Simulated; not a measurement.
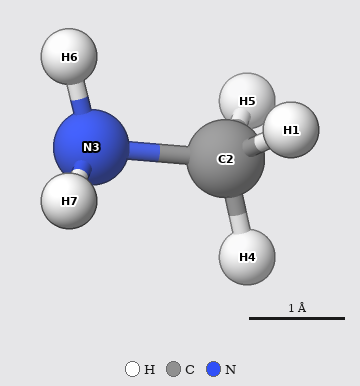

Figure 1. The input geometry (ball-and-stick view, seen at a tilt; atoms are numbered from 1 in the order of the input). Bond lengths as drawn: C–H 1.09 to 1.10 Å, C–N 1.45 Å and H–N 1.01 Å.

CH₅N: single-point calculation

System: CH₅N.
Method: RKS PBE-QIDH (frozen core)/def2-TZVPP.

The geometry comes from this level: PBE0-D4/def2-TZVP.

**Input**
```yaml
crystal:
  periodic: [false, false, false]
  atoms:
    - {symbol: H, position_ang: [-0.618332, -0.160322, 0.017989]}
    - {symbol: C, position_ang: [0.241405, 0.132247, -0.602481]}
    - {symbol: N, position_ang: [1.267835, 0.902386, 0.079116]}
    - {symbol: H, position_ang: [-0.139739, 0.706953, -1.449664]}
    - {symbol: H, position_ang: [0.683649, -0.779775, -1.009810]}
    - {symbol: H, position_ang: [1.641972, 0.382721, 0.862597]}
    - {symbol: H, position_ang: [0.880460, 1.758173, 0.455206]}
basis:
  gaussian: {orbitals: def2-TZVPP}
hamiltonian: {xc: {name: PBE-QIDH}}
```

Machine: 4 threads of Arm Neoverse N1, 23 GiB of memory available, shared host.

Run as:
```bash
dft run in.yaml --threads 4 --pin off --events-out ev --progress --plain --max-ram 9574MiB
```

**The program's output**
```
Functional definition: PBE-QIDH
  name "PBE-QIDH"
  cite "Brémond, Sancho-García, Pérez-Jiménez & Adamo, J. Chem. Phys. 141, 031101 (2014) doi:10.1063/1.4890314"
  cite "Perdew, Burke & Ernzerhof, Phys. Rev. Lett. 77, 3865 (1996) doi:10.1103/PhysRevLett.77.3865"
  parameter a = 3^(-1/3)
  parameter c = 1/3
  exchange = (1 - a)*pbe_x + a*exact_x
  correlation = (1 - c)*pbe_c + c*(mp2_os + mp2_ss)
759 factors; integrals over basis functions are off by at most 8.5e-4 eV
mean field evaluation 1: about -2598.9697 eV, gradient 3.8e1 eV
mean field evaluation 2: about -2598.9694 eV, gradient 3.8e1 eV
mean field evaluation 4: about -2601.8692 eV, gradient 2.2e0 eV
mean field evaluation 8: about -2601.8815 eV, gradient 2.7e-2 eV
mean field evaluation 16: about -2601.8815 eV, gradient 2.1e-6 eV
mean field -2601.88154645 eV, -95.6173832133 hartree, gradient 2.1e-6 eV, S^2 0.000000; 0 other end points of the search recorded, 0 dependent functions left out
2 core orbitals not correlated: weight in the atoms' cores, before any rotation towards them, 1.000 or more for the frozen orbitals, at most 0.000 for the correlated occupied ones
reference -2601.88155583 eV, -95.6173835580 hartree; 7, 7 occupied and 123, 123 virtual orbitals, 759 factors
second order -12.26551052 eV of doubles, -0.00000000 eV of singles
Total energy: -2605.97005933 eV, -95.7676332905 hartree
```

**Key numbers**

```csv
quantity,value
outcome,converged
total energy,−2605.9701 eV
mean-field energy,−2601.8816 eV
SCF solution under orbital rotations,stable
wall time,1.4 s (CPU time 4.8 s)
peak memory,0.42 GiB
```
